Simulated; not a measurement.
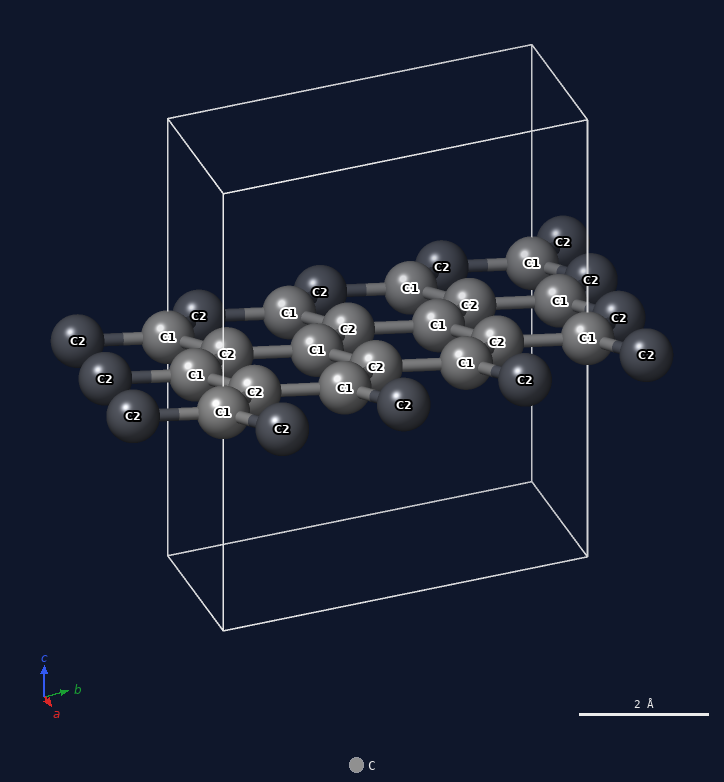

*The structure as given in the input (ball-and-stick view of the 2 × 3 repeat of the cell, with the vacuum cut short, seen slightly off an axis; neighbours outside the cell are drawn fainter; atoms are numbered from 1 in the order of the input).*

Near neighbours in the crystal (not all of them lie inside the picture): C has 3 C at 1.42 Å.

## Geometry relaxation of C (part 1 of 2)

C (slab, 2 atoms in the cell), computed with DFT PBE+D3(BJ), scalar-relativistic, plane waves, PAW, no spin polarisation.

The structure derives from an entry of the Crystallography Open Database. Figures and captions count atoms from 1; the log counts them from 0 in places.

### The program's output
```
Warning: output.stress: scf.convergence.dr2_threshold = 9e-9 eV (the default of a walk held to its f_tol) is looser than the 2e-10 eV advised for a printed stress (1e-10 eV for each atom of the cell: 2). What an SCF threshold leaves in a stress goes as its square root, and in the free energy as the threshold itself, and one threshold admits the most on a small cell: of the crystals measured, under no hybrid functional and no lock of the moments, on runs that ended without the residual-converged pass, on stresses that held no estimate of that error, the worst erred by over 100 MPa in a component at 1e-7 eV an atom and by under 5 at 1e-10. Every solve of this run answers to scf.convergence.dr2_threshold, and the tensor of one is reported: a single SCF on the reported geometry and on this run's grids (its basis.xc_grid and basis.ecutrho_ratio typed), with scf.convergence.dr2_threshold at 2e-10 eV or tighter, prints it and tightens no other solve. Else set scf.convergence.dr2_threshold to 2e-10 eV or tighter. The threshold is an SCF's pass mark: one that does not reach it within its budget of iterations ends unconverged, or closes short of it on a stop that the run arms, and scf.convergence.dr2_threshold's page says what that costs each kind of run
Engine: dft, aarch64-unknown-linux-gnu
Pseudopotentials: kind: paw
Pseudopotential: C, paw, valence charge 4, recommended cutoff 420 eV (normal), C.paw
Functional definition: PBE
  parameter kappa = 0.804
  parameter beta = 0.06672455060314922
  exchange = pbe_x(kappa = kappa, mu = beta*pi^2/3)
  correlation = pbe_c(beta = beta)
Crystal: 2 atoms, lattice volume = 135.800 Å³
Basis set: ecut = 420 eV, 2561 PW (Γ), exchange–correlation on 36×36×360 points (8 copies of the dense FFT grid, shifted against one another)
Bands: 8, of which v1, the nominal top of the filled ones, is band 4 counted from 1 (3 counted from 0)
Symmetry: 8 space group operations
Space group: Cmmm (ITA 65), of the structure as read, at distance tolerance 5.1e-5 Å
k-points: 121 of 441
Non-local potential: C, projectors of the file, l = 0: 2, l = 1: 2, l = 2: 1
PAW form: soft (Blöchl's): semilocal exchange-correlation on the pseudo side does not see the compensation charge
PAW one-centre angular grid: C, 110 points (default); XC on 64 Gauss nodes
Initial density: superposition of atomic densities (neutral atoms: chi_scale 0, normalization atom), corrected by the library's trained network
Initial wavefunctions: pseudopotential atomic-orbital guess
Functional: x = pbe(κ = 0.804, μ = 0.2195149727645171), c = pbe(β = 0.06672455060314922)
SCF iter   1: F=—  HF=-502.057752 eV  |F-HF|=—  |Δ(HF+E_count)|=         —  Δρ=1.47e-3  dr2=2.59e-3  ethr=1.77e-3  ⟨swp⟩=8.6  Hψ=9410  notcnv=0
preconditioner: auto → LDOS  [insulator: Δε(μ)=0.105 eV  Ē_g=16.288 eV  σ=0.100 eV  W_gap=0.54  n_scr=14 (ndim 8)  ℏωp=9.0 eV  f_vac=0.828  D(μ)=0.08/eV (n_scr^D=2)  ε∞_Penn≈1.3  β→1.0]
SCF iter   2: F=—  HF=-502.058006 eV  |F-HF|=—  |Δ(HF+E_count)|=   2.54e-4  Δρ=4.31e-4  dr2=3.36e-4  ethr=3.24e-5  ⟨swp⟩=3.7  Hψ=3420  notcnv=0
SCF iter   3: F=—  HF=-502.057844 eV  |F-HF|=—  |Δ(HF+E_count)|=   1.62e-4  Δρ=6.30e-5  dr2=3.58e-6  ethr=4.20e-6  ⟨swp⟩=2.5  Hψ=2061  notcnv=0
SCF iter   4: F=—  HF=-502.057893 eV  |F-HF|=—  |Δ(HF+E_count)|=   4.90e-5  Δρ=5.52e-6  dr2=3.97e-8  ethr=4.47e-8  ⟨swp⟩=3.4  Hψ=2411  notcnv=0
iter 5 did not close the SCF: its close was put off for the readings that it lacked (scf_convergence_deferred on its scf_iter line)
SCF iter   5: F=-502.057893 eV  HF=-502.057893 eV  |F-HF|=1.40e-9  |Δ(HF+E_count)|=   1.44e-7  Δρ=1.05e-6  dr2=1.50e-9  ethr=4.96e-10  ⟨swp⟩=3.1  Hψ=1732  notcnv=0
iter 6 did not close the SCF: its close was put off until two iterations running show no level that it waits for move by more than its bar (scf_convergence_deferred on its scf_iter line)
SCF iter   6: F=-502.057893 eV  HF=-502.057893 eV  |F-HF|=9.09e-13  |Δ(HF+E_count)|=   1.80e-9  Δρ=6.06e-8  dr2=1.01e-11  ethr=1.87e-11  ⟨swp⟩=13.3  Hψ=9296  notcnv=0
SCF iter   7: F=-502.057893 eV  HF=-502.057893 eV  |F-HF|=3.41e-12  |Δ(HF+E_count)|=  7.05e-12  Δρ=1.69e-8  dr2=2.73e-13  ethr=1.00e-12  ⟨swp⟩=6.1  Hψ=4772  notcnv=0
SCF 1 converged in 7 iterations: F = -502.057893 eV  dr2 = 2.73e-13
  greatest PAW one-centre occupation: 0.675 electrons in one spin orbital (limit 2), on the C atom at site 1 (counted from 0), in its partial waves of l = 0
relax step   1: F+E_penalty+E_count = -502.05789286 eV  Δ(F+E_penalty+E_count) = +0.000e0 eV  max|allowed force component| = 7.229e-2 eV/Å  Δτ_max = 0.0000 Å  (7 SCF iters, dr2 threshold 2.25e-7 eV, accepted)
Initial density: handed on by an earlier stage of this run
Initial wavefunctions: those handed on with the density
iter 1 solved again at ethr=2.42e-8 eV; its pass at ethr=3.10e-3 eV (dr2=1.94e-6 eV) is discarded
SCF iter   1: F=—  HF=-502.057905 eV  |F-HF|=—  |Δ(HF+E_count)|=         —  Δρ=4.92e-5  dr2=2.12e-6  ethr=2.42e-8  ⟨swp⟩=2.4  Hψ=5214  notcnv=0
preconditioner: auto → LDOS  [insulator: Δε(μ)=0.096 eV  Ē_g=16.252 eV  σ=0.100 eV  W_gap=0.50  n_scr=14 (ndim 8)  ℏωp=9.0 eV  f_vac=0.834  D(μ)=0.08/eV (n_scr^D=2)  ε∞_Penn≈1.3  β→1.0]
SCF iter   2: F=-502.057926 eV  HF=-502.057926 eV  |F-HF|=1.14e-7  |Δ(HF+E_count)|=   2.12e-5  Δρ=1.60e-5  dr2=2.72e-7  ethr=4.08e-9  ⟨swp⟩=13.3  Hψ=9524  notcnv=0
SCF 2 converged in 2 iterations: F = -502.057926 eV  dr2 = 2.72e-7
relax step   2: F+E_penalty+E_count = -502.05792633 eV  Δ(F+E_penalty+E_count) = -3.347e-5 eV  max|allowed force component| = 4.018e-2 eV/Å  Δτ_max = 0.0003 Å  (2 SCF iters, dr2 threshold 3.27e-7 eV, accepted)
SCF iter   1: F=—  HF=-502.057921 eV  |F-HF|=—  |Δ(HF+E_count)|=         —  Δρ=4.88e-5  dr2=1.88e-6  ethr=4.16e-7  ⟨swp⟩=2.4  Hψ=3405  notcnv=0
preconditioner: auto → LDOS  [metal: Δε(μ)=0.086 eV  Ē_g=16.254 eV  σ=0.100 eV  W_gap=0.46  n_scr=14 (ndim 8)  ℏωp=9.0 eV  f_vac=0.834  D(μ)=0.09/eV (n_scr^D=2)  β→1.0]
SCF iter   2: F=—  HF=-502.057943 eV  |F-HF|=—  |Δ(HF+E_count)|=   2.15e-5  Δρ=1.57e-5  dr2=2.61e-7  ethr=2.34e-8  ⟨swp⟩=3.0  Hψ=2591  notcnv=0
SCF iter   3: F=-502.057943 eV  HF=-502.057943 eV  |F-HF|=6.43e-9  |Δ(HF+E_count)|=   5.82e-8  Δρ=9.12e-7  dr2=3.39e-10  ethr=1.26e-9  ⟨swp⟩=15.4  Hψ=8960  notcnv=0
SCF 3 converged in 3 iterations: F = -502.057943 eV  dr2 = 3.39e-10
relax step   3: F+E_penalty+E_count = -502.05794280 eV  Δ(F+E_penalty+E_count) = -1.647e-5 eV  max|allowed force component| = 3.022e-3 eV/Å  Δτ_max = 0.0004 Å  (3 SCF iters, dr2 threshold 1.01e-7 eV, accepted)
SCF iter   1: F=—  HF=-502.057921 eV  |F-HF|=—  |Δ(HF+E_count)|=         —  Δρ=7.51e-6  dr2=4.69e-8  ethr=2.82e-9  ⟨swp⟩=3.2  Hψ=3609  notcnv=0
preconditioner: auto → LDOS  [metal: Δε(μ)=0.085 eV  Ē_g=16.253 eV  σ=0.100 eV  W_gap=0.45  n_scr=14 (ndim 8)  ℏωp=9.0 eV  f_vac=0.834  D(μ)=0.09/eV (n_scr^D=2)  β→1.0]
SCF iter   2: F=-502.057943 eV  HF=-502.057943 eV  |F-HF|=4.32e-9  |Δ(HF+E_count)|=   2.21e-5  Δρ=2.39e-6  dr2=6.01e-9  ethr=1.12e-10  ⟨swp⟩=9.9  Hψ=8552  notcnv=0
SCF 4 converged in 2 iterations: F = -502.057943 eV  dr2 = 6.01e-9
relax step   4: F+E_penalty+E_count = -502.05794287 eV  Δ(F+E_penalty+E_count) = -7.160e-8 eV  max|allowed force component| = 1.407e-3 eV/Å  Δτ_max = 0.0000 Å  (2 SCF iters, accepted)
```

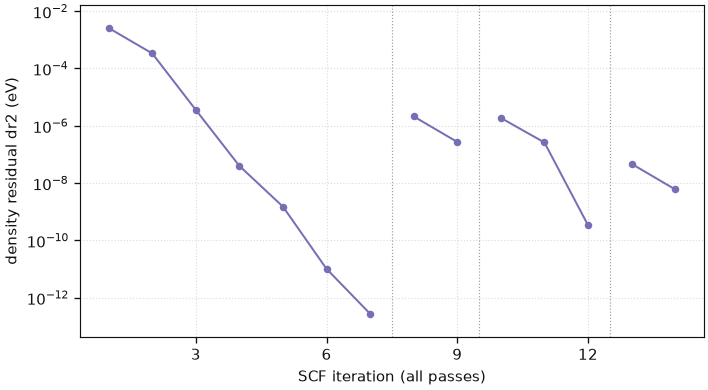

*Convergence of the self-consistent field: density residual dr2 against the SCF iteration. The dotted lines part the SCF passes of the relaxation: geometry steps, rejected trials and re-solves on a re-selected basis.*

The passes take 7, 2, 3 and 2 iterations.

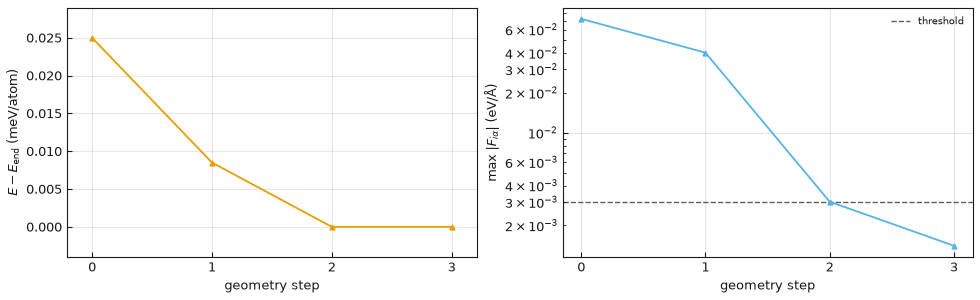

*Progress of the relaxation, step by step (the first geometry is step 0 here and step 1 in the log).*

No atom moves by more than 0.005 Å. The cell stays as it was. After 3 geometry steps the energy has fallen by next to nothing (0.0 meV per atom). The largest force component goes from 0.072 to 0.0014 eV/Å.

```
WARN: The input density's exchange-correlation potential varies sharply where the density is thin. Do not read a vacuum level from v_tot or v_xc, or from such a field of the output density. On a cell that repeats whose density bears no net charge and no dipole along the vacuum's axis use v_es (v_loc + v_h of the components); under efield.dipole_correction with no amplitude use v_es + v_field, which holds any external_charges[].barrier, or the levels of the report's work_function block, which leave it out; under a non-zero efield.amplitude the vacuum is tilted and has no level; on a cell that repeats and bears such a dipole with no correction it is tilted too, and efield.dipole_correction with no amplitude gives each side of its ramp a level where efield: is served; in a cell that repeats whose density bears a net charge (total_charge, or a fill off its count) it is curved and has none; of a slab under crystal.periodic whose density bears no net charge use v_es, which has a level on each side, short of where the two are joined; of another it falls or rises all the way out and has none; of a slab beside external_charges read slab_vacuum_level instead, which it has where they leave it neutral. The grid or the basis barely resolves most such structure, and the values can differ between equally converged runs; as a rule a tighter scf.convergence.dr2_threshold does not remove it. Where the density itself ripples (under the LDA too) a higher basis.ecutwfc lessens it. The files hold the spikes' plane waves up to the density's cutoff. Files: v_tot and the like, and their columns of v_z.tsv (output.write_potential); v_xc and the like, and their columns of v_comp_z.tsv (output.write_potential_components); where files of the output density stand in their place, no point of their own thin density is over the threshold below, and this is of outcome.potential() and, of a run that writes arrays (npy), the arrays of these names. Measured: with its Gaussian average of σ = 0.25 Å subtracted twice, the exchange-correlation potential is over 0.1 eV at 2 of the grid points where the equally averaged density (valence and model cores) is under 1e-3 e/Å³, and 0.114 eV at the most among them, at an averaged density of 1.0e-6 e/Å³. See output.write_potential in the manual, Limitations
SCF converged after 2 iterations
Free energy (F): -502.057943 eV
Harris-Foulkes:  -502.057943 eV  (|F-HF|=4.32e-9)
Internal energy: -502.057517 eV  (E = F + TS)
E sigma→0 (E₀):  -502.057730 eV
Entropy (-TS):   -0.000426 eV (-0.213 meV/atom)
Fermi energy:    -4.208788 eV
```

Timing: the PBE+D3(BJ) relaxation behind this (2 atoms in its input) needed 32 s of wall time on one thread of Arm Neoverse V2. The command was `dft run input.yaml --threads 1 --pin off --max-ram 2560MiB --backend cpu --events-out ev --progress --plain --runs-dir out`. The host was shared, and the program was a development build.
